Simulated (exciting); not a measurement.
System: NbTe, space group P-6m2 (No. 187).

Starting cell:
```yaml
crystal:
  lattice:
    - [3.70297, 0.00000, 0.00000]
    - [-1.85149, 3.20687, 0.00000]
    - [0.00000, 0.00000, 3.69421]
  atoms:
    - { symbol: Te, position: [0.66667, 0.33333, 0.00000] }
    - { symbol: Nb, position: [0.00000, 0.00000, 0.50000] }
```

How it was computed, with exciting sodium: all-electron LAPW DFT, no spin polarisation; energies at scaled volumes of the given cell, shape and fractions fixed, counted from the fit's minimum, third-order Birch-Murnaghan fit. Level: PBEsol.

```
         setting                                        value
          k mesh                                        8×8×7
     occupations                                  Fermi–Dirac
  smearing width                                      0.05 eV
      potentials  all electron LAPW+lo, shipped species files
program settings                                     rgkmax 9
```

What does the calculation give for the energy against volume? The volume takes the values 20.62, 21.06, 21.50, 21.93, 22.37, 22.81, 23.25 Å³/atom.

A third-order Birch–Murnaghan fit gives V0 = 21.03 Å³/atom, B0 = 137 GPa and B′ = 4.8. The energy is 3.64 meV/atom at volume 20.62 Å³/atom and 82.05 meV/atom at 23.25 Å³/atom; the lowest computed point is at volume 21.06 Å³/atom (0.03 meV/atom), and no other minimum shows.

```
volume (Å³/atom)  energy (meV/atom)
           20.62               3.64
           21.06               0.03
           21.50               4.15
           21.93              15.17
           22.37              32.18
           22.81              54.90
           23.25              82.05
```

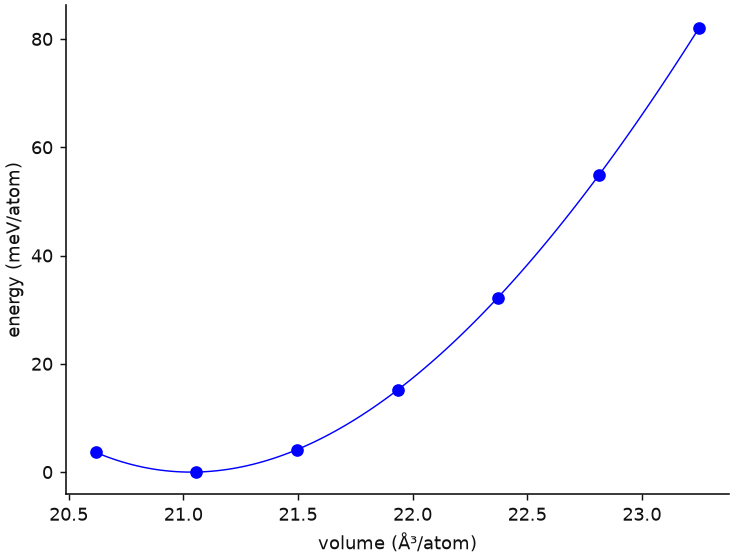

Limits of the calculation: shape and atomic fractions are frozen while scaling, which makes layered, chain and framework solids too stiff.

Timing: 7 of the runs behind this (PBEsol equation of state; inputs of 2 atoms) needed 94 s to 1.7 min of wall time each (median 99 s), on one thread of Intel Xeon Platinum 8488C (Sapphire Rapids). Launch command: `OMP_NUM_THREADS=1 exciting_smp`. The hosts were shared with other jobs, which can slow a run.
